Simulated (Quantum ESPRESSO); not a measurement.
# Monolayer SrPb2N2: surface electronic structure, part 5 of 10

Wanted: the bands by layer, the work function or ionisation potential, and valence spectra of monolayer SrPb2N2.

Quantum ESPRESSO 7.5; DFT, PBEsol, plane waves, ultrasoft GBRV pseudopotentials, scalar-relativistic (the session's first sound run).

So far. Step 2 (The crystal that the slab is cut from): At this level the gap is 0.32 eV on the k-mesh of the self-consistent run, which can miss the band edges.

## Step 6: Projected DOS and spectra (continued)

Shapes are the site's partial DOS without matrix elements, which overweights lines from ligand s bands. Emission peaks, by row:

```csv
line,energy (eV),height (%)
N K,-6.904,20.54
N K,-1.404,96.62
N K,-0.7545,100
"N K, E along x",-6.904,23.4
"N K, E along x",-1.354,123.6
"N K, E along y",-6.904,23.4
"N K, E along y",-1.354,123.6
"N K, E along z",-6.854,14.93
"N K, E along z",-2.504,71.79
"N K, E along z",-0.4045,136
```

Recipe: projected DOS times atomic cross section and asymmetry factor (linear light, 30° from the polarisation), occupied states only, a Lorentzian width of 0.05 eV growing by 0.05 eV per eV of binding energy, and a resolution of 0.35 eV. Each atom is damped by exp[−depth/(λ cos θ)], θ = 0° from the normal, λ from the universal curve. Curves are cut 10 eV under the photon energy, above any shell that the free atom's threshold puts out of reach, or at the lower edge of the window: 10.5 eV at 21.2 eV, 18.3 eV at 100 eV, 18.3 eV at 1486.7 eV, 18.3 eV at 2150 eV and 18.3 eV at 5414.7 eV. Matrix elements of the solid and inelastic losses aren't modelled, nor non-dipole terms, which matter above 3 keV.

How the area divides among the shells (%):

```csv
shell,21.2 eV,100 eV,1486.7 eV,2150 eV,5414.7 eV
Pb 5d,0.0,76.3,82.1,84.2,84.0
Pb 6s,2.8,0.4,2.0,2.3,4.3
Pb 6p,12.9,0.4,1.2,1.4,2.5
N 2s,0.0,8.0,2.5,1.8,1.1
N 2p,77.7,13.3,0.2,0.1,0.0
Sr 4p,0.0,1.4,11.5,10.0,7.9
Sr 4d,6.5,0.1,0.4,0.2,0.1
```

Cross sections used, in Mb an electron:

```csv
shell,21.2 eV,100 eV,1486.7 eV,2150 eV,5414.7 eV
Pb 5d,-,0.35,0.0037,0.0018,2.0e-4
Pb 6s,0.31,0.014,4.9e-4,2.7e-4,5.5e-5
Pb 6p,0.99,0.014,2.8e-4,1.6e-4,3.0e-5
N 2s,-,0.23,5.8e-4,2.1e-4,1.4e-5
N 2p,3.1,0.17,2.8e-5,6.9e-6,1.8e-7
Sr 4p,-,0.056,0.0018,7.7e-4,7.3e-5
Sr 4d,2.5,0.023,2.4e-4,7.3e-5,2.6e-6
```

## Step 7: Bands by layer

The bands are solved at chosen points on the fixed potential, and their plane-wave coefficients give each state's share by layer.

File bands.in:

```
&control
  calculation = 'bands'
  prefix = 'pes'
  outdir = './tmp'
  pseudo_dir = './pp'
  verbosity = 'high'
/
&system
  ibrav = 0
  nat = 5
  ntyp = 3
  ecutwfc = 40.0
  ecutrho = 200.0
  occupations = 'smearing'
  nbnd = 32
  smearing = 'fd'
  degauss = 0.00147
/
&electrons
  conv_thr = 3e-08
  mixing_beta = 0.3
  electron_maxstep = 120
  mixing_mode = 'local-TF'
  diago_full_acc = .true.
/
ATOMIC_SPECIES
Pb 207.2000 pb_pbesol_v1.uspp.F.UPF
N 14.0070 n_pbesol_v1.2.uspp.F.UPF
Sr 87.6200 sr_pbesol_v1.uspp.F.UPF
CELL_PARAMETERS angstrom
 3.504228780 0.000000000 0.000000000
 -1.752114390 3.034751150 0.000000000
 0.000000000 0.000000000 20.807360460
ATOMIC_POSITIONS crystal
Pb 0.333333330 0.666666670 0.638475230
N 0.666666670 0.333333330 0.577171420
Sr 0.000000000 0.000000000 0.500000000
N 0.333333330 0.666666670 0.422828580
Pb 0.666666670 0.333333330 0.361524770
K_POINTS crystal
48
 0.33333333 0.33333333 0.00000000 1
 0.31666667 0.31666667 0.00000000 1
 0.30000000 0.30000000 0.00000000 1
 0.28333333 0.28333333 0.00000000 1
 0.26666667 0.26666667 0.00000000 1
 0.25000000 0.25000000 0.00000000 1
 ! [... 40 more points ...]
 0.36666667 0.26666667 0.00000000 1
 0.35000000 0.30000000 0.00000000 1
```

Run with:

```
OMP_NUM_THREADS=1 mpirun -n 4 pw.x -nk 4 -in bands.in > bands.out
```

The program printed:

```text
[banner, memory and clock lines left out]
Program PWSCF v.7.5 starts

          URL

     Atomic positions and unit cell read from directory:
     ./tmp/pes.save/

     Message from routine setup:
     using ibrav=0 with symmetry is DISCOURAGED, use correct ibrav instead

     G-vector sticks info

     bravais-lattice index     =            0
     lattice parameter (alat)  =       6.6220  a.u.
     unit-cell volume          =    1493.2383 (a.u.)^3
     number of atoms/cell      =            5
     number of atomic types    =            3
     number of electrons       =        48.00
     number of Kohn-Sham states=           32
     kinetic-energy cutoff     =      40.0000  Ry
     charge density cutoff     =     200.0000  Ry
     Exchange-correlation= SLA  PW   PSX  PSC
                           (   1   4  10   8   0   0   0)

     celldm(1)=   6.622033  celldm(2)=   0.000000  celldm(3)=   0.000000
     celldm(4)=   0.000000  celldm(5)=   0.000000  celldm(6)=   0.000000

     crystal axes: (cart. coord. in units of alat)
               a(1) = (   1.000000   0.000000   0.000000 )
               a(2) = (  -0.500000   0.866025   0.000000 )
               a(3) = (   0.000000   0.000000   5.937786 )

     reciprocal axes: (cart. coord. in units 2 pi/alat)
               b(1) = (  1.000000  0.577350 -0.000000 )
               b(2) = (  0.000000  1.154701  0.000000 )
               b(3) = (  0.000000 -0.000000  0.168413 )

     PseudoPot. # 1 for Pb read from file:
     ./pp/pb_pbesol_v1.uspp.F.UPF
     Pseudo is Ultrasoft + core correction, Zval = 14.0
     Generated by new atomic code, or converted to UPF format
     Using radial grid of  899 points,  6 beta functions with:
                l(1) =   0
                l(2) =   0
                l(3) =   1
                l(4) =   1
                l(5) =   2
                l(6) =   2
     Q(r) pseudized with  6 coefficients,  rinner =    1.000   1.000   1.000
                                                       1.000   1.000

     PseudoPot. # 2 for N  read from file:
     ./pp/n_pbesol_v1.2.uspp.F.UPF
     Pseudo is Ultrasoft + core correction, Zval =  5.0
     Generated by new atomic code, or converted to UPF format
     Using radial grid of  729 points,  4 beta functions with:
                l(1) =   0
                l(2) =   0
                l(3) =   1
                l(4) =   1
     Q(r) pseudized with  8 coefficients,  rinner =    0.900   0.900   0.900

     PseudoPot. # 3 for Sr read from file:
     ./pp/sr_pbesol_v1.uspp.F.UPF
     Pseudo is Ultrasoft + core correction, Zval = 10.0
     Generated by new atomic code, or converted to UPF format
     Using radial grid of  883 points,  6 beta functions with:
                l(1) =   0
                l(2) =   0
                l(3) =   1
                l(4) =   1
                l(5) =   2
                l(6) =   2
     Q(r) pseudized with  6 coefficients,  rinner =    1.400   1.400   1.400
                                                       1.400   1.400

     atomic species   valence    mass     pseudopotential
     Pb               14.00   207.20000     Pb( 1.00)
     N                 5.00    14.00700     N ( 1.00)
     Sr               10.00    87.62000     Sr( 1.00)

     12 Sym. Ops., with inversion, found

                                    s                        frac. trans.

      isym =  1     identity

 cryst.   s( 1) = (     1          0          0      )
                  (     0          1          0      )
                  (     0          0          1      )

 cart.    s( 1) = (  1.0000000 -0.0000000  0.0000000 )
                  (  0.0000000  1.0000000  0.0000000 )
                  (  0.0000000  0.0000000  1.0000000 )

      isym =  2     180 deg rotation - cart. axis [1,0,0]

 cryst.   s( 2) = (     1          0          0      )
                  (    -1         -1          0      )
                  (     0          0         -1      )

 cart.    s( 2) = (  1.0000000 -0.0000000  0.0000000 )
                  (  0.0000000 -1.0000000  0.0000000 )
                  (  0.0000000  0.0000000 -1.0000000 )

      isym =  3     120 deg rotation - cryst. axis [0,0,1]

 cryst.   s( 3) = (     0          1          0      )
                  (    -1         -1          0      )
                  (     0          0          1      )

 cart.    s( 3) = ( -0.5000000 -0.8660254  0.0000000 )
                  (  0.8660254 -0.5000000  0.0000000 )
                  (  0.0000000  0.0000000  1.0000000 )

      isym =  4     120 deg rotation - cryst. axis [0,0,-1]

 cryst.   s( 4) = (    -1         -1          0      )
                  (     1          0          0      )
                  (     0          0          1      )

 cart.    s( 4) = ( -0.5000000  0.8660254  0.0000000 )
                  ( -0.8660254 -0.5000000  0.0000000 )
                  (  0.0000000  0.0000000  1.0000000 )

      isym =  5     180 deg rotation - cryst. axis [0,1,0]

 cryst.   s( 5) = (    -1         -1          0      )
[...]
cart.    s( 5) = ( -0.5000000 -0.8660254  0.0000000 )
[...]
isym =  6     180 deg rotation - cryst. axis [1,1,0]

 cryst.   s( 6) = (     0          1          0      )
[...]
cart.    s( 6) = ( -0.5000000  0.8660254  0.0000000 )
[...]
isym =  7     inversion

 cryst.   s( 7) = (    -1          0          0      )
[...]
cart.    s( 7) = ( -1.0000000  0.0000000  0.0000000 )
[...]
isym =  8     inv. 180 deg rotation - cart. axis [1,0,0]

 cryst.   s( 8) = (    -1          0          0      )
[...]
cart.    s( 8) = ( -1.0000000  0.0000000  0.0000000 )
[...]
isym =  9     inv. 120 deg rotation - cryst. axis [0,0,1]

 cryst.   s( 9) = (     0         -1          0      )
[...]
cart.    s( 9) = (  0.5000000  0.8660254  0.0000000 )
[...]
isym = 10     inv. 120 deg rotation - cryst. axis [0,0,-1]

 cryst.   s(10) = (     1          1          0      )
[...]
cart.    s(10) = (  0.5000000 -0.8660254  0.0000000 )
[...]
isym = 11     inv. 180 deg rotation - cryst. axis [0,1,0]

 cryst.   s(11) = (     1          1          0      )
                  (     0         -1          0      )
                  (     0          0          1      )

 cart.    s(11) = (  0.5000000  0.8660254  0.0000000 )
                  (  0.8660254 -0.5000000  0.0000000 )
                  (  0.0000000  0.0000000  1.0000000 )

      isym = 12     inv. 180 deg rotation - cryst. axis [1,1,0]

 cryst.   s(12) = (     0         -1          0      )
[...]
4        N      tau(   4) = (  0.3333333  0.6666667  0.4228286  )
         5        Pb     tau(   5) = (  0.6666667  0.3333333  0.3615248  )

     number of k points=    48  Fermi-Dirac smearing, width (Ry)=  0.0015
                       cart. coord. in units 2pi/alat
        k(    1) = (   0.3333333   0.5773503   0.0000000), wk =   0.0416667
        k(    2) = (   0.3166667   0.5484828   0.0000000), wk =   0.0416667
        k(    3) = (   0.3000000   0.5196152   0.0000000), wk =   0.0416667
        k(    4) = (   0.2833333   0.4907477   0.0000000), wk =   0.0416667
        k(    5) = (   0.2666667   0.4618802   0.0000000), wk =   0.0416667
        k(    6) = (   0.2500000   0.4330127   0.0000000), wk =   0.0416667
        k(    7) = (   0.2333333   0.4041452   0.0000000), wk =   0.0416667
        k(    8) = (   0.2166667   0.3752777   0.0000000), wk =   0.0416667
        k(    9) = (   0.2000000   0.3464102   0.0000000), wk =   0.0416667
        k(   10) = (   0.1833333   0.3175426   0.0000000), wk =   0.0416667
        k(   11) = (   0.1666667   0.2886751   0.0000000), wk =   0.0416667
        k(   12) = (   0.1500000   0.2598076   0.0000000), wk =   0.0416667
        k(   13) = (   0.1333333   0.2309401   0.0000000), wk =   0.0416667
        k(   14) = (   0.1166667   0.2020726   0.0000000), wk =   0.0416667
        k(   15) = (   0.1000000   0.1732051   0.0000000), wk =   0.0416667
        k(   16) = (   0.0833333   0.1443376   0.0000000), wk =   0.0416667
[...]
cryst. coord.
[...]
k(   41) = (   0.4666667   0.0666667   0.0000000), wk =   0.0416667
        k(   42) = (   0.4500000   0.1000000   0.0000000), wk =   0.0416667
        k(   43) = (   0.4333333   0.1333333   0.0000000), wk =   0.0416667
        k(   44) = (   0.4166667   0.1666667   0.0000000), wk =   0.0416667
        k(   45) = (   0.4000000   0.2000000   0.0000000), wk =   0.0416667
        k(   46) = (   0.3833333   0.2333333   0.0000000), wk =   0.0416667
        k(   47) = (   0.3666667   0.2666667   0.0000000), wk =   0.0416667
        k(   48) = (   0.3500000   0.3000000   0.0000000), wk =   0.0416667

     Dense  grid:    71295 G-vectors     FFT dimensions: (  30,  30, 180)

     Smooth grid:    51057 G-vectors     FFT dimensions: (  27,  27, 160)

     Dynamical RAM for                 wfc:       3.11 MB

     Dynamical RAM for     wfc (w. buffer):       3.11 MB

     Dynamical RAM for           str. fact:       3.26 MB

     Dynamical RAM for           local pot:       0.00 MB

     Dynamical RAM for          nlocal pot:       6.81 MB

     Dynamical RAM for                qrad:       3.41 MB

     Dynamical RAM for          rho,v,vnew:       6.97 MB

     Dynamical RAM for           G-vectors:       4.47 MB

     Dynamical RAM for          h,s,v(r/c):       0.19 MB

     Dynamical RAM for          <psi|beta>:       0.03 MB

     Dynamical RAM for                 psi:       6.23 MB

     Dynamical RAM for                hpsi:       6.23 MB

     Dynamical RAM for                spsi:       6.23 MB

     Dynamical RAM for      wfcinit/wfcrot:       6.25 MB

     Dynamical RAM for           addusdens:      51.94 MB

     Check: negative core charge=   -0.000006

     The potential is recalculated from file :
     ./tmp/pes.save/charge-density

     negative rho (up, down):  9.853E-02 0.000E+00
     Starting wfcs are   39 randomized atomic wfcs

     Band Structure Calculation
     Davidson diagonalization with overlap

     Computing kpt #:     1  of    12 on this pool

     Computing kpt #:     2  of    12 on this pool

     Computing kpt #:     3  of    12 on this pool

     Computing kpt #:     4  of    12 on this pool

     Computing kpt #:     5  of    12 on this pool

     Computing kpt #:     6  of    12 on this pool

     Computing kpt #:     7  of    12 on this pool

     Computing kpt #:     8  of    12 on this pool

     Computing kpt #:     9  of    12 on this pool

     Computing kpt #:    10  of    12 on this pool

     Computing kpt #:    11  of    12 on this pool
     c_bands:  1 eigenvalues not converged

     Computing kpt #:    12  of    12 on this pool

     ethr =  6.25E-11,  avg # of iterations =101.3

     End of band structure calculation

          k = 0.3333 0.5774 0.0000 (  6348 PWs)   bands (ev):

   -31.1043 -14.4383 -14.4383 -14.0475 -13.9445 -13.9095 -13.9095 -13.8860
   -13.8817 -13.8500 -13.8500 -13.6588 -13.6588 -13.2280  -9.5942  -9.5942
    -5.1286  -5.1286  -1.5297  -0.8916  -0.1410  -0.1410   1.0685   1.0685
     4.5053   4.7812   5.6436   5.6436   7.2343   7.2343   8.2448   8.2448

          k = 0.3167 0.5485 0.0000 (  6371 PWs)   bands (ev):

   -31.1049 -14.4616 -14.4165 -14.0466 -13.9451 -13.9261 -13.9121 -13.8839
   -13.8761 -13.8488 -13.8421 -13.6835 -13.6233 -13.2303  -9.6479  -9.5587
    -5.1478  -5.1101  -1.4993  -0.9051  -0.1910  -0.0774   1.0276   1.1085
     4.5199   4.7369   5.6803   5.7002   7.0834   7.3200   8.2143   8.2173

          k = 0.3000 0.5196 0.0000 (  6383 PWs)   bands (ev):

   -31.1068 -14.4804 -14.4001 -14.0444 -13.9509 -13.9413 -13.9208 -13.8915
   -13.8691 -13.8397 -13.8286 -13.6971 -13.5799 -13.2375  -9.7129  -9.5518
    -5.1683  -5.0864  -1.4099  -0.9430  -0.1765  -0.0627   0.9979   1.1496
     4.5663   4.6498   5.7455   5.8630   6.9183   7.3221   8.0890   8.1500

          k = 0.2833 0.4907 0.0000 (  6365 PWs)   bands (ev):

   -31.1102 -14.4922 -14.3883 -14.0421 -13.9663 -13.9467 -13.9261 -13.8979
   -13.8701 -13.8320 -13.8136 -13.7023 -13.5301 -13.2504  -9.7871  -9.5783
    -5.1802  -5.0609  -1.2682  -0.9838  -0.1138  -0.1098   1.0063   1.1831
     4.5787   4.6368   5.8279   6.0812   6.7572   7.2668   7.9296   8.0167

          k = 0.2667 0.4619 0.0000 (  6365 PWs)   bands (ev):

[...]
k = 0.2500 0.4330 0.0000 (  6391 PWs)   bands (ev):

[...]
k = 0.2333 0.4041 0.0000 (  6389 PWs)   bands (ev):

[...]
k = 0.2167 0.3753 0.0000 (  6389 PWs)   bands (ev):

[...]
k = 0.2000 0.3464 0.0000 (  6379 PWs)   bands (ev):

[...]
k = 0.1833 0.3175 0.0000 (  6381 PWs)   bands (ev):

[...]
k = 0.1667 0.2887 0.0000 (  6373 PWs)   bands (ev):

[...]
k = 0.1500 0.2598 0.0000 (  6355 PWs)   bands (ev):

[...]
k = 0.1333 0.2309 0.0000 (  6361 PWs)   bands (ev):

[...]
k = 0.1167 0.2021 0.0000 (  6387 PWs)   bands (ev):

[...]
k = 0.1000 0.1732 0.0000 (  6399 PWs)   bands (ev):

[...]
k = 0.0833 0.1443 0.0000 (  6429 PWs)   bands (ev):

[...]
k = 0.4667 0.3464 0.0000 (  6352 PWs)   bands (ev):

[...]
k = 0.4500 0.3753 0.0000 (  6384 PWs)   bands (ev):

[...]
k = 0.4333 0.4041 0.0000 (  6380 PWs)   bands (ev):

[...]
k = 0.4167 0.4330 0.0000 (  6374 PWs)   bands (ev):

[...]
k = 0.4000 0.4619 0.0000 (  6368 PWs)   bands (ev):

[...]
k = 0.3833 0.4907 0.0000 (  6374 PWs)   bands (ev):

[...]
k = 0.3667 0.5196 0.0000 (  6378 PWs)   bands (ev):

   -31.1063 -14.4962 -14.3907 -14.0452 -13.9612 -13.9462 -13.9277 -13.8728
   -13.8552 -13.8496 -13.8271 -13.7035 -13.5707 -13.2350  -9.7252  -9.5232
    -5.1434  -5.1274  -1.4204  -0.9141  -0.3083   0.0614   1.0455   1.0795
     4.5160   4.6116   5.7417   5.9445   6.8062   7.3901   8.0927   8.4138

          k = 0.3500 0.5485 0.0000 (  6372 PWs)   bands (ev):

   -31.1048 -14.4652 -14.4137 -14.0467 -13.9446 -13.9316 -13.9120 -13.8776
   -13.8735 -13.8547 -13.8397 -13.6853 -13.6211 -13.2299  -9.6520  -9.5526
    -5.1399  -5.1200  -1.5004  -0.9003  -0.2265  -0.0441   1.0422   1.0909
     4.5133   4.7313   5.6559   5.7359   7.0524   7.3433   8.1808   8.2969

     XML data file, pseudopotentials, collected wavefunctions

                                        0.00s GPU  (    1213 calls)
```

It took 2 min on 4 MPI ranks of Arm Neoverse V1, shared host.

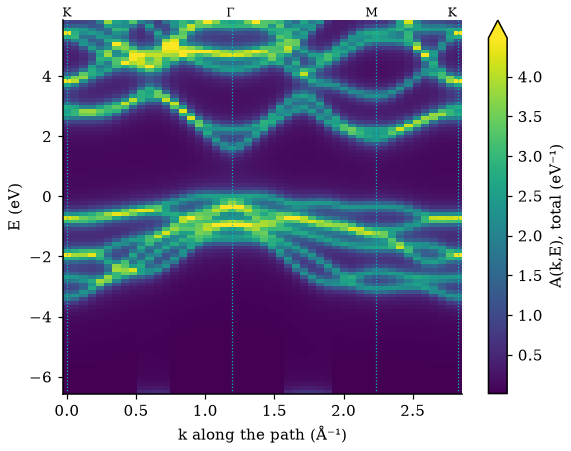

A(k,E), total over k along the path and E. Zero: valence-band maximum.

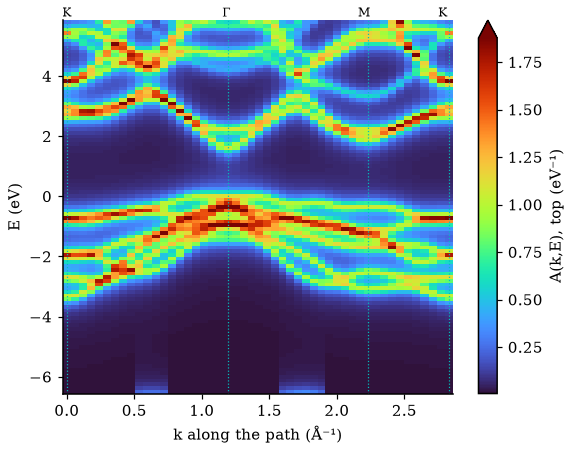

A(k,E), top over k along the path and E. Zero: valence-band maximum.

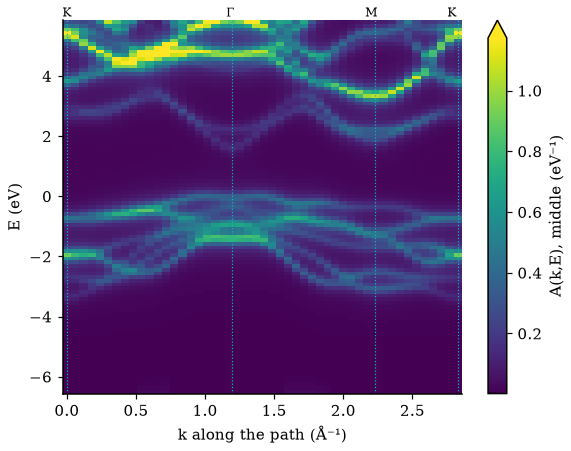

A(k,E), middle over k along the path and E. Zero: valence-band maximum.

Peaks of A(k,E) at the labelled points: for each region the eleven nearest the zero at most, each over 6 % of that point's highest, and the highest may be left out; weight and spread sum the levels within three half widths or 0.3 eV, so near peaks share levels. Peaks of the spectral function, the first 40 of 73 rows:

```csv
point,weight on,E (eV),A (1/eV),weight near the peak,rms spread of levels (eV)
K,total,-3.34,2.303,1,0
K,total,-2.7,2.426,1,0
K,total,-1.96,4.422,2,0
K,total,-0.74,4.336,2,0
K,total,2.7,2.733,2,0.138
K,total,2.96,2.78,2,0.138
K,total,3.82,4.391,2,0
K,total,5.42,4.393,2,0
K,top,-3.34,1.083,0.473,0
K,top,-2.7,1.131,0.472,0
K,top,-1.96,1.752,0.787,0
K,top,-0.74,1.94,0.897,0
K,top,2.7,1.283,0.951,0.138
K,top,2.96,1.323,0.951,0.138
K,top,3.82,1.882,0.857,0
K,top,5.42,1.408,0.637,0
K,middle,-3.34,0.136,0.055,0
K,middle,-2.7,0.164,0.056,0
K,middle,-1.96,0.918,0.426,0
K,middle,-0.74,0.455,0.206,0
K,middle,2.7,0.167,0.097,0.133
K,middle,3.82,0.625,0.285,0
K,middle,5.42,1.574,0.725,0
Γ,total,-1.38,2.633,1,0
Γ,total,-0.92,4.784,2,0
Γ,total,-0.34,5.014,3,0.14
Γ,total,1.62,2.333,1,0
Γ,total,2.22,2.321,1,0
Γ,total,4.24,2.549,1,0
Γ,total,4.72,4.536,2,0.004
Γ,total,5.68,2.898,3,0.172
Γ,top,-1.38,0.876,0.306,0
Γ,top,-0.92,2.038,0.857,0
Γ,top,-0.34,2.328,1.367,0.137
Γ,top,1.62,1.079,0.466,0
Γ,top,2.22,1.069,0.465,0
Γ,top,4.24,0.443,0.158,0
Γ,top,4.72,1.046,0.466,0.004
Γ,top,5.68,0.714,0.633,0.18
Γ,middle,-1.4,0.888,0.387,0
```

States with weight above 0.08 nearest the zero at K of the zone, within the window kept, -6.8 to 5.9 eV (levels that the program groups as degenerate share a row):

```csv
E (eV),"weight, total","weight, top","weight, middle"
-3.34,1.00,0.47,0.06
-2.71,1.00,0.47,0.06
-1.96,2.00,0.79,0.43
-0.75,2.00,0.90,0.21
2.69,1.00,0.47,0.06
2.97,1.00,0.48,0.04
3.83,2.00,0.86,0.28
5.42,2.00,0.64,0.72
```

States with weight above 0.08 nearest the zero at Γ of the zone, within the window kept, -6.8 to 5.9 eV (levels that the program groups as degenerate share a row):

```csv
E (eV),"weight, total","weight, top","weight, middle"
-1.40,1.00,0.31,0.39
-0.92,2.00,0.86,0.28
-0.35,2.00,0.95,0.11
-0.05,1.00,0.42,0.16
1.62,1.00,0.47,0.06
2.22,1.00,0.47,0.06
4.22,1.00,0.16,0.04
4.72,1.00,0.20,0.46
4.73,1.00,0.27,0.02
5.67,1.00,0.27,0.07
```

States with weight above 0.08 nearest the zero at M of the zone, within the window kept, -6.8 to 5.9 eV (levels that the program groups as degenerate share a row):

```csv
E (eV),"weight, total","weight, top","weight, middle"
-3.08,1.00,0.42,0.15
-2.52,1.00,0.43,0.13
-1.70,1.00,0.46,0.09
-1.29,1.00,0.40,0.20
-1.16,1.00,0.47,0.06
-0.34,1.00,0.46,0.08
1.90,1.00,0.44,0.11
2.20,1.00,0.43,0.14
3.35,1.00,0.25,0.49
5.20,1.00,0.48,0.04
```

(Continued in part 6 of 10.)

[Logs are printed without paths, hosts, clocks, repeated set-up lines and the standing remarks that a program may print on its own settings, such as how far it seeks lower states.]

[Hosts, paths, dates, database ids (printed as entryN), source tags and the programs' standing remarks are cut or masked in the printed files.]

[Maps of the electrostatic potential energy from the unnamed code leave out the sawtooth potential of an applied field or a dipole correction, so their vacuum need not be flat; work functions include it.]
